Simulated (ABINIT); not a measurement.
# Quasiparticle gap of AlP (F-43m) in ABINIT

How does a plane-wave GW calculation on AlP (F-43m) run from the first input to the gap?

Calculated with ABINIT 10.8.3; PBE and many-body steps on it, plane waves.

The database entry behind the starting cell differs from later determinations by our own check (0.1 to 0.3 % short, probably kX units), so it need not match the best structure at ambient conditions.

## Step 1: Starting point

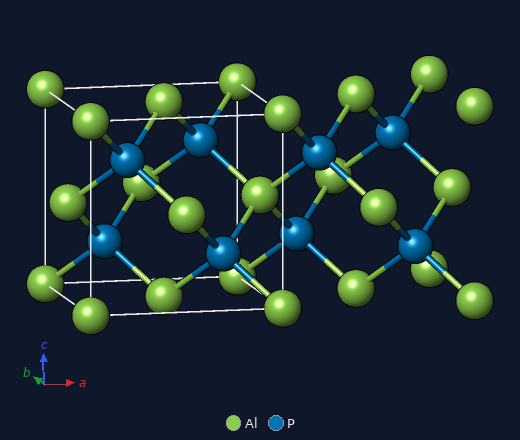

Start, viewed slightly off an axis; aluminium green, phosphorus blue. 2×1×1 cells are drawn. This picture shows the conventional cell, with its axes. Bonds to atoms that aren't drawn are left out. Some periodic images of atoms are drawn too.

The cell and positions come from the Crystallography Open Database and are kept as given unless a step says otherwise.

## Step 2: Ground state

This step: ABINIT 10.8.3; DFT, PBE, plane waves, norm-conserving pseudopotentials.

The ground-state density comes first.

Contents of run.abi:

```
acell 3*1.0 Angstrom
rprim 
  -0.000000000000 2.725500000000 2.725500000000
  2.725500000000 -0.000000000000 2.725500000000
  2.725500000000 2.725500000000 -0.000000000000
ntypat 2
znucl 13 15
natom 2
typat 1 2
xred 
  0.000000000000 0.000000000000 0.000000000000
  0.250000000000 0.250000000000 0.250000000000
pp_dirpath "pseudos"
pseudos "Al.upf, P.upf"
ecut 18
ngkpt 6 6 6
nshiftk 1
shiftk 0 0 0
kptopt 1
chksymbreak 0
nband 9
occopt 1
tolvrs 1e-10
nstep 60
prtwf 0
optforces 0
optstress 0
indata_prefix "in"
outdata_prefix "out"
tmpdata_prefix "tmp"
```

On the command line:

```console
$ OMP_NUM_THREADS=1 mpirun -n 4 abinit run.abi > log
```

Numbers of over 12 decimals in the logs are rounded to 6 here.

The program printed:

```text
.Version 10.8.3 of ABINIT. v10.8.2 released Aug 2026.

 Symmetries : space group F-4 3 m (#216); Bravais cF (face-center cubic)
================================================================================
 Values of the parameters that define the memory need of the present run
     intxc =       0    ionmov =       0      iscf =       7    lmnmax =       6
     lnmax =       6     mgfft =      30  mpssoang =       3    mqgrid =    3001
     natom =       2  nloc_mem =       1    nspden =       1   nspinor =       1
    nsppol =       1      nsym =      24    n1xccc =    2501    ntypat =       2
    occopt =       1   xclevel =       2
-    mband =           9        mffmem =           1         mkmem =           4
       mpw =        1018          nfft =       27000          nkpt =          16
================================================================================
  Rough estimation (10% accuracy) of disk space for files :
================================================================================

--------------------------------------------------------------------------------
------------- Echo of variables that govern the present computation ------------
--------------------------------------------------------------------------------
 -outvars: echo values of preprocessed input variables --------
            acell      1.8897261259E+00  1.8897261259E+00  1.8897261259E+00 Bohr

      chksymbreak           0
             ecut      1.80000000E+01 Hartree
-          fftalg         312

              ixc     -101130
              kpt      0.00000000E+00  0.00000000E+00  0.00000000E+00
                       1.66666667E-01  0.00000000E+00  0.00000000E+00
                       3.33333333E-01  0.00000000E+00  0.00000000E+00
                       5.00000000E-01  0.00000000E+00  0.00000000E+00
                       1.66666667E-01  1.66666667E-01  0.00000000E+00
                       3.33333333E-01  1.66666667E-01  0.00000000E+00
                       5.00000000E-01  1.66666667E-01  0.00000000E+00
                      -3.33333333E-01  1.66666667E-01  0.00000000E+00
                      -1.66666667E-01  1.66666667E-01  0.00000000E+00
   [... 5 further rows ...]
                      -3.33333333E-01  3.33333333E-01  1.66666667E-01
                      -3.33333333E-01  5.00000000E-01  1.66666667E-01
         kptrlatt        6    0    0      0    6    0      0    0    6
          kptrlen      4.37030052E+01
P           mkmem           4
            natom           2
            nband           9
            ngfft          30      30      30
             nkpt          16
            nstep          60
             nsym          24
           ntypat           2
              occ      2.000000  2.000000  2.000000  2.000000  0.000000  0.000000
[...]
optforces           0
        optstress           0
            prtwf           0
            rprim     -0.0000000000E+00  2.7255000000E+00  2.7255000000E+00
[...]
spgroup         216

           tolvrs      1.00000000E-10

             xred      0.0000000000E+00  0.0000000000E+00  0.0000000000E+00
[...]
znucl       13.00000   15.00000

================================================================================

 chkinp: Checking input parameters for consistency.

================================================================================
== DATASET  1 ==================================================================
-   mpi_nproc: 4, omp_nthreads: 1 (-1 if OMP is not activated)

--- !DatasetInfo
iteration_state: {dtset: 1, }
dimensions: {natom: 2, nkpt: 16, mband: 9, nsppol: 1, nspinor: 1, nspden: 1, mpw: 1018, }
cutoff_energies: {ecut:  18.0, pawecutdg:  -1.0, }
electrons: {nelect:   8.00000000E+00, charge:   0.00000000E+00, occopt:   1.00000000E+00, tsmear:   1.00000000E-02, }

 Real(R)+Recip(G) space primitive vectors, cartesian coordinates (Bohr,Bohr^-1):
 R(1)=  0.0000000  5.1504486  5.1504486  G(1)= -0.0970789  0.0970789  0.0970789
 R(2)=  5.1504486  0.0000000  5.1504486  G(2)=  0.0970789 -0.0970789  0.0970789
 R(3)=  5.1504486  5.1504486  0.0000000  G(3)=  0.0970789  0.0970789 -0.0970789
 Unit cell volume ucvol=  2.7325314E+02 bohr^3
 Angles (23,13,12)=  6.00000000E+01  6.00000000E+01  6.00000000E+01 degrees

 getcut: wavevector=  0.0000  0.0000  0.0000  ngfft=  30  30  30
         ecut(hartree)=     18.000   => boxcut(ratio)=   2.15895

--- Pseudopotential description ------------------------------------------------
- Al Generated using ONCVPSP code by D. R. Hamann
- 13.00000   3.00000  171031                  znucl, zion, pspdat
12 -101130 2 -1 1876                          pspcod,pspxc,lmax,lloc,mmax
     nproj     2     2     2
  pspatm : epsatm=    4.08140545
         --- l  ekb(1:nproj) -->
[...]
pspatm: atomic psp has been read  and splines computed

- P Generated using ONCVPSP code by D. R. Hamann
- 15.00000   5.00000  171031                  znucl, zion, pspdat
12 -101130 2 -1 1298                          pspcod,pspxc,lmax,lloc,mmax
     nproj     2     2     2
  pspatm : epsatm=    8.05910421
         --- l  ekb(1:nproj) -->
[...]
2   -3.154982   -0.827415
 pspatm: atomic psp has been read  and splines computed

   9.71240773E+01                                ecore*ucvol(ha*bohr**3)
--------------------------------------------------------------------------------

_setup2: Arith. and geom. avg. npw (full set) are     998.069     998.024

================================================================================

--- !BeginCycle
iteration_state: {dtset: 1, }
solver: {iscf: 7, nstep: 60, nline: 4, wfoptalg: 0, }
tolerances: {tolvrs: 1.00E-10, }

     iter   Etot(hartree)      deltaE(h)  residm     vres2
 ETOT  1  -9.271679    -9.272E+00 3.881E-02 3.343E+01
 ETOT  2  -9.287571    -1.589E-02 9.915E-04 1.621E+00
 ETOT  3  -9.288072    -5.006E-04 4.627E-04 1.431E-02
 ETOT  4  -9.288074    -2.080E-06 2.380E-04 1.172E-03
 ETOT  5  -9.288074    -1.223E-07 1.187E-04 5.001E-05
 ETOT  6  -9.288074    -4.239E-09 7.577E-05 2.240E-07
 ETOT  7  -9.288074    -1.658E-11 4.397E-05 2.042E-09
 ETOT  8  -9.288074    -1.918E-13 2.782E-05 6.756E-11

 At SCF step    8       vres2   =  6.76E-11 < tolvrs=  1.00E-10 =>converged.

--- !ResultsGS
iteration_state: {dtset: 1, }
comment   : Summary of ground state results
lattice_vectors:
- [ -0.0000000,   5.1504486,   5.1504486, ]
- [  5.1504486,  -0.0000000,   5.1504486, ]
- [  5.1504486,   5.1504486,  -0.0000000, ]
lattice_lengths: [   7.28383,    7.28383,    7.28383, ]
lattice_angles: [ 60.000,  60.000,  60.000, ] # degrees, (23, 13, 12)
lattice_volume:   2.7325314E+02
convergence: {deltae: -1.918E-13, res2:  6.756E-11, residm:  2.782E-05, diffor:  0.000E+00, }
etotal    :  -9.28807401E+00
entropy   :   0.00000000E+00
fermie    :   1.42408811E-01
cartesian_stress_tensor: null
pressure_GPa: null
xred      :
- [  0.0000E+00,   0.0000E+00,   0.0000E+00, Al]
- [  2.5000E-01,   2.5000E-01,   2.5000E-01,  P]
cartesian_forces: null
force_length_stats: {min: null, max: null, mean: null, }

 Integrated electronic density in atomic spheres:
 ------------------------------------------------
 Atom  Sphere_radius  Integrated_density
    1        2.00000          0.91813599
    2        2.00000          2.85480470
================================================================================

 ----iterations are completed or convergence reached----

 Mean square residual over all n,k,spin=   31.492E-08; max=  27.815E-06
 reduced coordinates (array xred) for    2 atoms
       0.000000000000      0.000000000000      0.000000000000
       0.250000000000      0.250000000000      0.250000000000
 rms dE/dt=  0.0000E+00; max dE/dt=  0.0000E+00; dE/dt below (all hartree)
    1       0.000000000000      0.000000000000      0.000000000000
    2       0.000000000000      0.000000000000      0.000000000000

 cartesian coordinates (angstrom) at end:
    1      0.000000     0.000000     0.000000
    2      1.362750     1.362750     1.362750
 length scales=  1.889726125908  1.889726125908  1.889726125908 bohr
              =  1.000000000000  1.000000000000  1.000000000000 angstroms
 prteigrs : about to open file out_EIG
 Fermi (or HOMO) energy (hartree) =   0.14241   Average Vxc (hartree)=  -0.33362
 Eigenvalues (hartree) for nkpt=  16  k points:
 kpt#   1, nband=  9, wtk=  0.00463, kpt=  0.0000  0.0000  0.0000 (reduced coord)
  -0.28161    0.14241    0.14241    0.14241    0.26461    0.31015    0.31015    0.31015
   0.46655
 prteigrs : prtvol=0 or 1, do not print more k-points.

--- !EnergyTerms
iteration_state     : {dtset: 1, }
comment             : Components of total free energy in Hartree
kinetic             :  3.40239808233159E+00
hartree             :  9.20108681605144E-01
xc                  : -3.15384242951163E+00
Ewald energy        : -8.73435525365249E+00
psp_core            :  3.55436275216982E-01
local_psp           : -3.48632771492096E+00
non_local_psp       :  1.40850834628927E+00
total_energy        : -9.28807401264210E+00
total_energy_eV     : -2.52741369439263E+02
band_energy         : -1.71170879024660E-01

== END DATASET(S) ==============================================================
================================================================================

 -outvars: echo values of variables after computation  --------
           etotal     -9.2880740126E+00
            nband           9
             nkpt          16
          spgroup         216
 [... the other variables as echoed above ...]

 Calculation completed.
```

Elapsed: 2.7 s, on 4 MPI ranks of Arm Neoverse V2, shared host; peak memory 0.07 GiB.

This step gave:

- total energy: -252.7414 eV
- gap: 1.564 eV
- k of the valence top: 0, 0, 0
- k of the conduction bottom: 0.5, 0.5, 0
- least direct gap: 3.325 eV

The gap is indirect, with the least direct gap 1.76 eV higher.

## Step 3: Bands along the symmetry lines

Levels along a band path, at the cheap level, show where the edges lie and whether the meshes to come will hold them.

Contents of run.abi:

```
acell 3*1.0 Angstrom
rprim 
  -0.000000000000 2.725500000000 2.725500000000
  2.725500000000 -0.000000000000 2.725500000000
  2.725500000000 2.725500000000 -0.000000000000
ntypat 2
znucl 13 15
natom 2
typat 1 2
xred 
  0.000000000000 0.000000000000 0.000000000000
  0.250000000000 0.250000000000 0.250000000000
pp_dirpath "pseudos"
pseudos "Al.upf, P.upf"
ecut 18
iscf -2
irdden 1
kptopt 0
nkpt 50
kpt 
  0.00000000 0.00000000 0.00000000
  -0.06250000 -0.06250000 0.00000000
  -0.12500000 -0.12500000 0.00000000
  -0.18750000 -0.18750000 0.00000000
  -0.25000000 -0.25000000 0.00000000
  -0.31250000 -0.31250000 0.00000000
  -0.37500000 -0.37500000 0.00000000
  -0.43750000 -0.43750000 0.00000000
  -0.50000000 -0.50000000 0.00000000
  -0.48437500 -0.48437500 0.03125000
  -0.46875000 -0.46875000 0.06250000
  -0.45312500 -0.45312500 0.09375000
  -0.43750000 -0.43750000 0.12500000
  -0.42187500 -0.42187500 0.15625000
  -0.40625000 -0.40625000 0.18750000
  -0.39062500 -0.39062500 0.21875000
  -0.37500000 -0.37500000 0.25000000
  -0.37500000 0.00000000 0.37500000
  -0.32812500 0.00000000 0.32812500
  -0.28125000 0.00000000 0.28125000
  -0.23437500 0.00000000 0.23437500
  -0.18750000 0.00000000 0.18750000
  -0.14062500 0.00000000 0.14062500
  -0.09375000 0.00000000 0.09375000
  -0.04687500 0.00000000 0.04687500
  0.00000000 0.00000000 0.00000000
  0.00000000 0.00000000 0.06250000
  0.00000000 0.00000000 0.12500000
  0.00000000 0.00000000 0.18750000
  0.00000000 0.00000000 0.25000000
  0.00000000 0.00000000 0.31250000
  0.00000000 0.00000000 0.37500000
  0.00000000 0.00000000 0.43750000
  0.00000000 0.00000000 0.50000000
  -0.06250000 -0.03125000 0.46875000
  -0.12500000 -0.06250000 0.43750000
  -0.18750000 -0.09375000 0.40625000
  -0.25000000 -0.12500000 0.37500000
  -0.31250000 -0.15625000 0.34375000
  -0.37500000 -0.18750000 0.31250000
  -0.43750000 -0.21875000 0.28125000
  -0.50000000 -0.25000000 0.25000000
  -0.50000000 -0.28125000 0.21875000
  -0.50000000 -0.31250000 0.18750000
  -0.50000000 -0.34375000 0.15625000
  -0.50000000 -0.37500000 0.12500000
  -0.50000000 -0.40625000 0.09375000
  -0.50000000 -0.43750000 0.06250000
  -0.50000000 -0.46875000 0.03125000
  -0.50000000 -0.50000000 0.00000000
istwfk *1
nband 11
nbdbuf 2
tolwfr 1e-08
nstep 40
prtwf 0
prtvol 0
indata_prefix "in"
outdata_prefix "out"
tmpdata_prefix "tmp"
```

The program printed:

```text
.Version 10.8.3 of ABINIT. v10.8.2 released Aug 2026.

 Symmetries : space group F-4 3 m (#216); Bravais cF (face-center cubic)
[... echo of the input left out ...]
== DATASET  1 ==================================================================
-   mpi_nproc: 4, omp_nthreads: 1 (-1 if OMP is not activated)

--- !DatasetInfo
iteration_state: {dtset: 1, }
dimensions: {natom: 2, nkpt: 50, mband: 11, nsppol: 1, nspinor: 1, nspden: 1, mpw: 1010, }
cutoff_energies: {ecut:  18.0, pawecutdg:  -1.0, }
electrons: {nelect:   8.00000000E+00, charge:   0.00000000E+00, occopt:   1.00000000E+00, tsmear:   1.00000000E-02, }

 Real(R)+Recip(G) space primitive vectors, cartesian coordinates (Bohr,Bohr^-1):
 R(1)=  0.0000000  5.1504486  5.1504486  G(1)= -0.0970789  0.0970789  0.0970789
 R(2)=  5.1504486  0.0000000  5.1504486  G(2)=  0.0970789 -0.0970789  0.0970789
 R(3)=  5.1504486  5.1504486  0.0000000  G(3)=  0.0970789  0.0970789 -0.0970789
 Unit cell volume ucvol=  2.7325314E+02 bohr^3
 Angles (23,13,12)=  6.00000000E+01  6.00000000E+01  6.00000000E+01 degrees

 getcut: wavevector=  0.0000  0.0000  0.0000  ngfft=  30  30  30
         ecut(hartree)=     18.000   => boxcut(ratio)=   2.15895

--- Pseudopotential description ------------------------------------------------
- Al Generated using ONCVPSP code by D. R. Hamann
- 13.00000   3.00000  171031                  znucl, zion, pspdat
12 -101130 2 -1 1876                          pspcod,pspxc,lmax,lloc,mmax
     nproj     2     2     2
  pspatm : epsatm=    4.08140545
         --- l  ekb(1:nproj) -->
             0    5.126667    0.728291
             1    7.287548    0.832437
             2   -2.770497   -0.637722
 pspatm: atomic psp has been read  and splines computed

- P Generated using ONCVPSP code by D. R. Hamann
- 15.00000   5.00000  171031                  znucl, zion, pspdat
12 -101130 2 -1 1298                          pspcod,pspxc,lmax,lloc,mmax
     nproj     2     2     2
  pspatm : epsatm=    8.05910421
         --- l  ekb(1:nproj) -->
[...]
pspatm: atomic psp has been read  and splines computed

--------------------------------------------------------------------------------

================================================================================
 prteigrs : about to open file out_EIG
 Non-SCF case, kpt    1 (  0.00000  0.00000  0.00000), residuals and eigenvalues=
  5.81E-09  2.58E-09  3.60E-09  4.92E-09  3.81E-09  4.64E-09  5.97E-09  2.80E-09
[...]
-2.8161E-01  1.4241E-01  1.4241E-01  1.4241E-01  2.6461E-01  3.1015E-01
  3.1015E-01  3.1015E-01  4.6655E-01  4.6655E-01  5.2201E-01
 Non-SCF case, kpt    2 ( -0.06250 -0.06250  0.00000), residuals and eigenvalues=
  8.01E-09  4.99E-09  1.60E-09  3.31E-09  7.33E-09  7.34E-09  8.38E-09  7.14E-09
[...]
-2.7946E-01  1.2963E-01  1.3739E-01  1.3739E-01  2.7813E-01  3.0370E-01
[...]
9.22E-09  1.89E-09  4.92E-09  4.34E-09  1.48E-09  4.70E-09  6.52E-09  8.11E-09
[...]
-2.7310E-01  1.0154E-01  1.2494E-01  1.2494E-01  2.8761E-01  3.0481E-01
  3.3918E-01  3.3918E-01  4.1547E-01  4.7741E-01  5.6184E-01
[...]
Non-SCF case, kpt   49 ( -0.50000 -0.46875  0.03125), residuals and eigenvalues=
[...]
-1.9490E-01 -5.2884E-02  6.3010E-02  6.3351E-02  2.0278E-01  2.3606E-01
  5.4004E-01  5.4789E-01  5.6433E-01  5.8346E-01  6.0593E-01
 Non-SCF case, kpt   50 ( -0.50000 -0.50000  0.00000), residuals and eigenvalues=
[...]
-1.9497E-01 -5.3302E-02  6.4663E-02  6.4663E-02  1.9988E-01  2.3311E-01
  5.5018E-01  5.5018E-01  5.8566E-01  5.8566E-01  5.8696E-01

--- !ResultsGS
iteration_state: {dtset: 1, }
comment   : Summary of ground state results
lattice_vectors:
- [ -0.0000000,   5.1504486,   5.1504486, ]
- [  5.1504486,  -0.0000000,   5.1504486, ]
- [  5.1504486,   5.1504486,  -0.0000000, ]
lattice_lengths: [   7.28383,    7.28383,    7.28383, ]
lattice_angles: [ 60.000,  60.000,  60.000, ] # degrees, (23, 13, 12)
lattice_volume:   2.7325314E+02
convergence: {deltae:  0.000E+00, res2:  0.000E+00, residm:  9.993E-09, diffor:  0.000E+00, }
etotal    :  -9.28807401E+00
entropy   :   0.00000000E+00
fermie    :   1.42408811E-01
cartesian_stress_tensor: null
pressure_GPa: null
xred      :
- [  0.0000E+00,   0.0000E+00,   0.0000E+00, Al]
- [  2.5000E-01,   2.5000E-01,   2.5000E-01,  P]
cartesian_forces: null
force_length_stats: {min: null, max: null, mean: null, }

 Integrated electronic density in atomic spheres:
 ------------------------------------------------
 Atom  Sphere_radius  Integrated_density
[...]
================================================================================

 ----iterations are completed or convergence reached----

 Mean square residual over all n,k,spin=   50.863E-10; max=  99.925E-10
 reduced coordinates (array xred) for    2 atoms
[...]
cartesian coordinates (angstrom) at end:
    1      0.000000     0.000000     0.000000
    2      1.362750     1.362750     1.362750
 length scales=  1.889726125908  1.889726125908  1.889726125908 bohr
              =  1.000000000000  1.000000000000  1.000000000000 angstroms
 prteigrs : about to open file out_EIG
 Eigenvalues (hartree) for nkpt=  50  k points:
 kpt#   1, nband= 11, wtk=  1.00000, kpt=  0.0000  0.0000  0.0000 (reduced coord)
[...]
kpt#   2, nband= 11, wtk=  1.00000, kpt= -0.0625 -0.0625  0.0000 (reduced coord)
[...]
kpt#   3, nband= 11, wtk=  1.00000, kpt= -0.1250 -0.1250  0.0000 (reduced coord)
[...]
kpt#  49, nband= 11, wtk=  1.00000, kpt= -0.5000 -0.4687  0.0313 (reduced coord)
  -0.19490   -0.05288    0.06301    0.06335    0.20278    0.23606    0.54004    0.54789
   0.56433    0.58346    0.60593
 kpt#  50, nband= 11, wtk=  1.00000, kpt= -0.5000 -0.5000  0.0000 (reduced coord)
  -0.19497   -0.05330    0.06466    0.06466    0.19988    0.23311    0.55018    0.55018
   0.58566    0.58566    0.58696

== END DATASET(S) ==============================================================
================================================================================

 -outvars: echo values of variables after computation  --------
            nband          11
             nkpt          50
          spgroup         216
 [... the other variables as echoed above ...]

 Calculation completed.
```

It took 3.7 s on 4 MPI ranks; peak memory 0.23 GiB; 14 s of CPU time.

This step gave:

- gap: 1.564 eV
- k of the valence top: 0, 0, 0
- k of the conduction bottom: -0.5, -0.5, 0
- least direct gap: 3.325 eV

The gap is 1.564 eV, as in the run before at this level.

The electronic bands at the labelled points (eV, zero at the top of the highest filled band; v1 is the highest filled band, c1 the lowest empty one):

```
    point      v4     v3     v2     v1    c1    c2     c3     c4
        Γ  -11.54   0.00   0.00   0.00  3.33  4.56   4.56   4.56
        X   -9.18  -5.33  -2.12  -2.12  1.56  2.47  11.10  11.10
        U   -9.21  -5.04  -3.44  -1.74  2.43  5.12   8.47   8.76
jump to K   -9.21  -5.04  -3.44  -1.74  2.43  5.12   8.47   8.76
        Γ  -11.54   0.00   0.00   0.00  3.33  4.56   4.56   4.56
        L   -9.85  -5.55  -0.77  -0.77  2.83  4.82   4.82   8.28
        W   -9.13  -4.93  -3.19  -2.83  4.32  5.96   6.15   6.39
        X   -9.18  -5.33  -2.12  -2.12  1.56  2.47  11.10  11.10
```

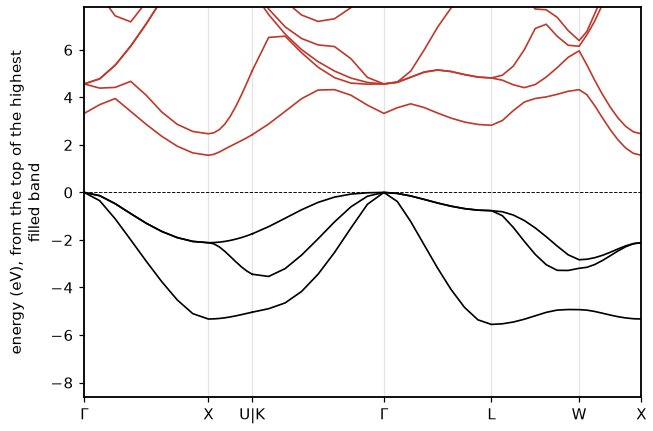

Electronic bands along the path; lines of filled and empty bands in two colours.

(Continued in part 2 of 2.)

[Paths, hosts, dates, memory and timing lines, banners, echoed tables and standing remarks are left out of the program output.]

[Logs are printed without paths, hosts, clocks, repeated set-up lines and the standing remarks that a program may print on its own settings, such as how far it seeks lower states.]

[Runs of the session that timed out or met a known fault of the program may be left out.]

[Hosts, paths, dates, database ids (printed as entryN), source tags and the programs' standing remarks are cut or masked in the printed files.]

[G0W0 gaps are taken among the corrected bands and points alone; a level outside them can change the order at an edge.]

[Where the unnamed code stands beside ABINIT at settings called matched, ABINIT's density can come from a denser mesh and the files from another edition; pairs whose starting gaps differed by over 0.03 eV were left out, so agreement reads better than it is.]
